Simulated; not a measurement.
# Single-point calculation, with input and output: HfH2

The run: single-point calculation of HfH2 (Cm, 3 atoms in the cell). Method and program: DFT, LDA, all-electron LAPW, scalar-relativistic, no spin polarisation.

The structure derives from a Materials Project entry. It belongs to a series of runs on one base structure; here: shortest bond scaled by 1.12, LAPW. Figures and captions count atoms from 1; the log counts them from 0 in places.

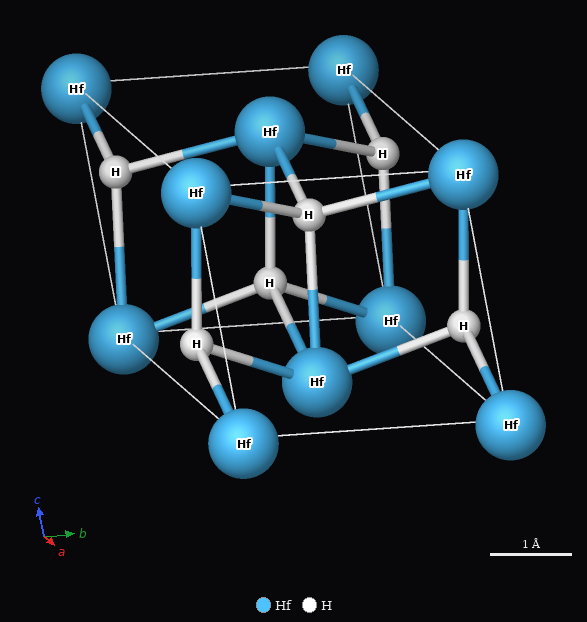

The input geometry (ball-and-stick view of the cell 2 times as large as that of the calculation, set on its symmetry axes, seen slightly off an axis).

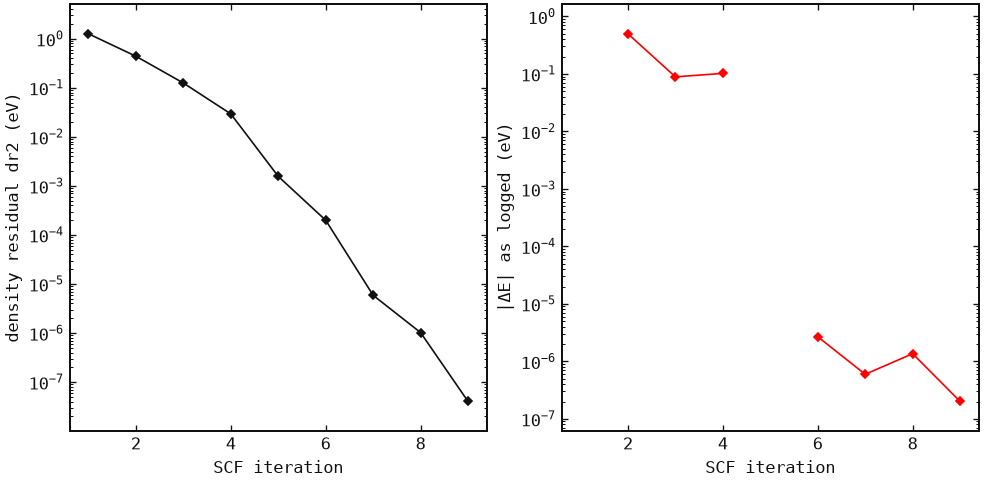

Convergence of the self-consistent field: density residual dr2 and size of the energy change against the SCF iteration. The residual falls at every step.

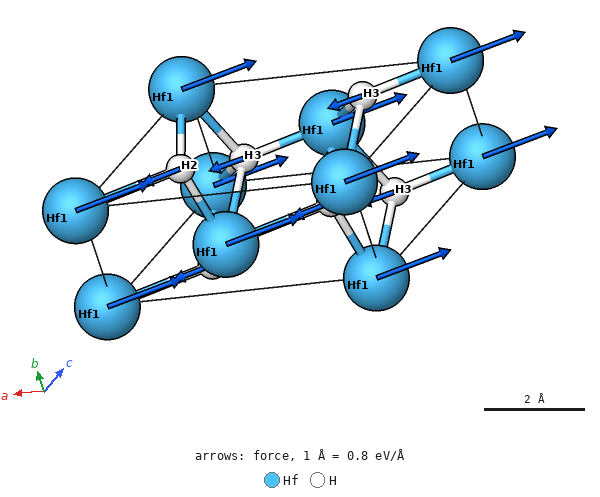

Forces on the atoms as blue arrows (ball-and-stick view of the cell 2 times as large as that of the calculation, set on its symmetry axes, seen at an oblique angle; atoms are numbered from 1 in the order of the input). The largest act on Hf1 (1.30 eV/Å); H2 (0.69 eV/Å); H3 (0.61 eV/Å). The geometry is not a stationary point of this energy.

These pictures come from the run below.

### The input
```yaml
crystal:
  lattice:
    - [-1.7307056792, 1.7307056792, 2.1447997069]
    - [1.7307056792, -1.7307056792, 2.1447997069]
    - [1.7307056792, 1.7307056792, -2.1447997069]
  atoms:
    - { symbol: Hf, position: [0.045, 0.015, 0.03] }
    - { symbol: H, position: [0.205, 0.735, 0.47] }
    - { symbol: H, position: [0.75, 0.25, 0.5] }
kpoints:
  mp_grid: { grid: [11, 11, 11] }
scf:
  occupations: { method: fermi_dirac, width: 0.05 }
hamiltonian:
  xc: lda
  pseudopotentials: { kind: all_electron, lapw: { basis_error: 0.001 } }
output:
  forces: true
  stress: true
  eigenvalues: true
  populations: true
```

Launched with:
```bash
dft run input.yaml --threads 1 --pin off --max-ram 3072MiB --backend cpu --events-out ev --progress --plain --runs-dir out
```

### Output
```
Hf: projections on atomic orbitals take those of the free atom 1s2 2s2 2p6 3s2 3p6 3d10 4s2 4p6 4d10 4f14 5s2 5p6 5d2 6s2, of charge +0.00 (hamiltonian.pseudopotentials.projection_atoms)
H: projections on atomic orbitals take those of the free atom 1s1, of charge +0.00 (hamiltonian.pseudopotentials.projection_atoms)
LAPW: plane waves up to 9.379 Å⁻¹, error target 1.0e-3 eV per atom; small_component_spin mean_spin; H in spheres of 0.599 Å, 1 of its electrons in bands, Dirac shells []; Hf in spheres of 1.315 Å, 42 of its electrons in bands, Dirac shells [] (how accurate: hamiltonian.pseudopotentials.lapw.basis_error, Limitations)
Engine: dft, x86_64-unknown-linux-gnu
Pseudopotentials: kind: all_electron
Pseudopotential: Hf, LAPW, valence charge 42, lapw/all_electron/scalar/gaussian/Hf, Koelling and Harmon's equation, gaussian nucleus
Pseudopotential: H, LAPW, valence charge 1, lapw/all_electron/scalar/gaussian/H, Koelling and Harmon's equation, gaussian nucleus
Functional definition: SPW92
  exchange = slater_x
  correlation = pw_c
Crystal: 3 atoms, lattice volume = 25.698 Å³
Basis set: ecut = 335.1414053181282 eV, 363 PW (Γ), exchange–correlation at level 2
Bands: 27, of which v1, the nominal top of the filled ones, is band 22 counted from 1 (21 counted from 0)
Symmetry: 2 space group operations
Space group: Cm (ITA 8), of the structure as read, at distance tolerance 3.0e-5 Å
k-points: 366 of 1331 (time reversal used)
Non-local potential: Hf, projectors of the file, none
Non-local potential: H, projectors of the file, none
Initial density: superposition of atomic densities (chi_scale 0.1, normalization cell, long waves kept (reshape's long-wave potential 0.00 eV rms))
Initial wavefunctions: plane waves of lowest kinetic energy (no species holds an atomic orbital)
Functional: x = slater, c = lda
iter 1 solved again at ethr=2.87e-3 eV; its pass at ethr=1.00e-1 eV (dr2=1.26e0 eV) is discarded
SCF iter   1: F=—  HF=-410039.486812 eV  |F-HF|=—  |Δ(HF+E_count)|=         —  Δρ=7.30e-2  dr2=1.26e0  ethr=2.87e-3  ⟨swp⟩=2.0  Hψ=61235  notcnv=0
preconditioner: auto → Kerker (q_TF=auto, 2.984 Å⁻¹)  [metal: Δε(μ)=0.009 eV  Ē_g=18.709 eV  σ=0.050 eV  W_gap=0.05  n_scr=14 (ndim 8)  ℏωp=37.4 eV  f_vac=0.000  D(μ)=0.53/eV (n_scr^D=0)]
SCF iter   2: F=—  HF=-410038.988635 eV  |F-HF|=—  |Δ(HF+E_count)|=   4.98e-1  Δρ=4.15e-2  dr2=4.39e-1  ethr=2.87e-3  ⟨swp⟩=2.0  Hψ=29326  notcnv=0
SCF iter   3: F=—  HF=-410038.899871 eV  |F-HF|=—  |Δ(HF+E_count)|=   8.88e-2  Δρ=2.07e-2  dr2=1.25e-1  ethr=9.98e-4  ⟨swp⟩=2.0  Hψ=29717  notcnv=0
SCF iter   4: F=—  HF=-410038.798066 eV  |F-HF|=—  |Δ(HF+E_count)|=   1.02e-1  Δρ=9.69e-3  dr2=2.93e-2  ethr=2.85e-4  ⟨swp⟩=2.0  Hψ=30759  notcnv=0
iter 5 solved again at ethr=3.56e-6 eV; its pass at ethr=6.66e-5 eV (dr2=1.56e-3 eV) is discarded
SCF iter   5: F=—  HF=-410038.794621 eV  |F-HF|=—  |Δ(HF+E_count)|=         —  Δρ=2.25e-3  dr2=1.56e-3  ethr=3.56e-6  ⟨swp⟩=2.0  Hψ=49744  notcnv=0
the basis was enlarged: its passes take 43.9 KiB over the memory plan, 1 of 1 planned eigensolver slots
SCF iter   6: F=—  HF=-410038.794618 eV  |F-HF|=—  |Δ(HF+E_count)|=   2.68e-6  Δρ=8.72e-4  dr2=1.99e-4  ethr=3.56e-6  ⟨swp⟩=2.0  Hψ=28990  notcnv=0
SCF iter   7: F=—  HF=-410038.794618 eV  |F-HF|=—  |Δ(HF+E_count)|=   5.96e-7  Δρ=1.40e-4  dr2=5.87e-6  ethr=4.52e-7  ⟨swp⟩=2.0  Hψ=28990  notcnv=0
SCF iter   8: F=—  HF=-410038.794616 eV  |F-HF|=—  |Δ(HF+E_count)|=   1.36e-6  Δρ=5.59e-5  dr2=1.02e-6  ethr=1.34e-8  ⟨swp⟩=3.0  Hψ=29655  notcnv=0
SCF iter   9: F=-410038.794616 eV  HF=-410038.794616 eV  |F-HF|=5.47e-8  |Δ(HF+E_count)|=   2.01e-7  Δρ=1.22e-5  dr2=4.03e-8  ethr=2.33e-9  ⟨swp⟩=2.0  Hψ=28990  notcnv=0
SCF 1 converged in 9 iterations: F = -410038.794616 eV  dr2 = 4.03e-8
SCF converged after 9 iterations
Free energy (F): -410038.794616 eV
Harris-Foulkes:  -410038.794616 eV  (|F-HF|=5.47e-8)
Internal energy: -410038.790117 eV  (E = F + TS)
E sigma→0 (E₀):  -410038.792367 eV
Entropy (-TS):   -0.004499 eV (-1.500 meV/atom)
Fermi energy:    18.701973 eV
--- Per-component energies (eV) ---
  E_band       = -3942.384961
  E_kinetic    = 456116.379835
  E_xc         = -8189.926648
  E_electrostatic = -857965.243304  (all electrons and nuclei)
  E_smearing   = -0.004499  (= −TS)
  E_closure    = 0.000000  (closes the sum)
  E_atoms      = -410022.030668  (free atoms, spherical and without spin; not in F)
  Σ components = -410038.794616   (vs F -410038.794616, Δ=0.00e0)
  Basis errors (estimates in eV, not in F): energy 5.0e-4 per atom: plane waves 4.5e-4 (2.9e-4 summed), levels above the bands 1.5e-73, relativity 5.4e-9, radial functions 4.2e-5, core shells 3.8e-7; eigenvalues (radial functions only) 1.1e-5; not estimated: angular momenta, meshes, grids; target (lapw.basis_error) 1.0e-3; muffin-tin radii H 0.599 Å, Hf 1.315 Å
--- Forces (eV/Å), atoms counted from 1 ---
  atom   1  Hf    -0.00000000    -1.09075809    -0.71018655
  atom   2  H      0.00000000     0.58359983     0.36615285
  atom   3  H      0.00000000     0.50718314     0.34403884
  max |Σ_I F_I| component: 2.49e-5 eV/Å
--- Stress (GPa, compression-positive) ---
       -3.800766      -0.000000      -0.000000
       -0.000000      -1.929094       0.071716
       -0.000000       0.071716      -3.302272
  P = ⅓ Tr σ = -3.0107 GPa (-30.107 kbar)
--- Band table (eV; the first three rows and the last of 366) ---
  k-point 0: bands = ["-354.3200", "-354.3168", "-354.3154", "-182.7062", "-182.6973", "-182.6951", "-182.6943", "-182.6805", "-43.6245", "-12.1112", "-12.1072", "-12.0464", "6.2679", "6.3705", "6.3799", "6.3908", "6.4142", "6.4161", "6.4463", "7.4235", "16.6996", "18.2160", "18.7545", "19.8053", "20.4763", "21.9492", "29.6123"]
  k-point 1: bands = ["-354.3200", "-354.3168", "-354.3154", "-182.7062", "-182.6973", "-182.6951", "-182.6943", "-182.6805", "-43.6209", "-12.1628", "-12.1175", "-12.0653", "6.2755", "6.3711", "6.3819", "6.3921", "6.4110", "6.4129", "6.4423", "7.7159", "15.8111", "18.3935", "19.0807", "20.1483", "20.8779", "21.7864", "29.2016"]
  k-point 2: bands = ["-354.3200", "-354.3168", "-354.3154", "-182.7062", "-182.6973", "-182.6951", "-182.6943", "-182.6805", "-43.6111", "-12.3022", "-12.1407", "-12.1155", "6.2970", "6.3726", "6.3876", "6.3948", "6.4024", "6.4051", "6.4322", "8.5510", "14.4793", "18.9296", "19.1544", "19.5574", "21.9057", "23.0696", "28.9129"]
  k-point 365: bands = ["-354.3200", "-354.3168", "-354.3154", "-182.7062", "-182.6973", "-182.6951", "-182.6943", "-182.6805", "-43.5845", "-12.6814", "-12.2459", "-12.1500", "6.3220", "6.3671", "6.3776", "6.3949", "6.4136", "6.4173", "6.4265", "10.2606", "13.9136", "18.0020", "18.5158", "22.5020", "23.4084", "24.0136", "25.4407"]
--- Löwdin populations: 3 sites ---
  site symbol       q [e]
     0     Hf     71.7553
     1      H      1.0980
     2      H      1.0996
  spilling = 0.000637 (of n_electrons = 74.000000)
```

### File populations.tsv
```
# site	symbol	l	j	q
# orbitals = lowdin
# n_electrons = 74.000000
# spilling = 0.000637
# projection_atom_Hf: 1s2 2s2 2p6 3s2 3p6 3d10 4s2 4p6 4d10 4f14 5s2 5p6 5d2 6s2
# projection_atom_H: 1s1
0	Hf	0_1S	-	1.999999
0	Hf	0_2S	-	1.999982
0	Hf	0_3S	-	1.999788
0	Hf	0_4S	-	1.997727
0	Hf	0_5S	-	1.961234
0	Hf	0_6S	-	0.442658
0	Hf	1_2P	-	6.000000
0	Hf	1_3P	-	5.999996
0	Hf	1_4P	-	5.999956
0	Hf	1_5P	-	5.990881
0	Hf	2_3D	-	9.999997
0	Hf	2_4D	-	9.999947
0	Hf	2_5D	-	3.367430
0	Hf	3_4F	-	13.995693
1	H	0_1S	-	1.098030
2	H	0_1S	-	1.099561
```

### Summary

```json
{"quantity": "outcome", "value": "converged"}
{"quantity": "space group (tolerance 0.01 Å)", "value": "Cm (8)"}
{"quantity": "electrons in bands (core shells apart)", "value": "44"}
{"quantity": "free energy", "value": "−410038.7946 eV"}
{"quantity": "Fermi energy", "value": "18.702 eV"}
{"quantity": "pressure", "value": "−3.01 GPa"}
{"quantity": "largest force (length of the vector)", "value": "1.302 eV/Å"}
{"quantity": "hardware", "value": "1 thread of AMD EPYC (Zen 5), 192 GiB of memory available, shared host"}
{"quantity": "wall time", "value": "58 s"}
{"quantity": "peak memory", "value": "0.77 GiB"}
```

Spin–orbit coupling is left out, which matters for Hf.
